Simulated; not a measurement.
# Heat capacity of LuSb from its phonons

LuSb, cubic, space group Fm3̄m (No. 225), a = 5.997 Å. The phonons behind the curve were computed with PBEsol by density-functional perturbation theory on 4 × 4 × 4 wavevectors (a plane-wave cutoff of 420 eV and 12 × 12 × 12 k-points), at the computed lattice constants.

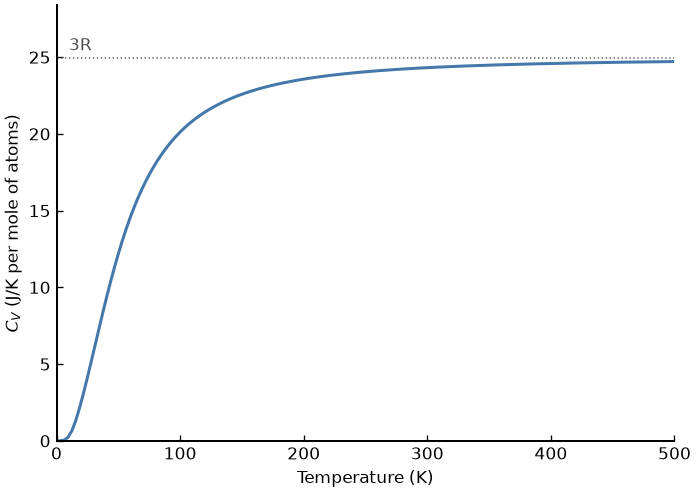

At 300 K the heat capacity is 24.3 J/K per mole of atoms, 97 % of the classical 3R = 24.9. Half of 3R is reached at 51 K and 90 % at 146 K. The highest phonon frequency is 158 cm⁻¹, which corresponds to 228 K: far below that temperature the stiffest modes are hardly excited. All of this is harmonic, at constant volume.

Cost of the run (DFPT phonons, PBEsol, LuSb, 2 atoms, k-mesh 12×12×12, cutoff 420 eV, q-mesh 4×4×4): 9.7 min of wall time on 4 threads of Arm Neoverse V1, shared host.
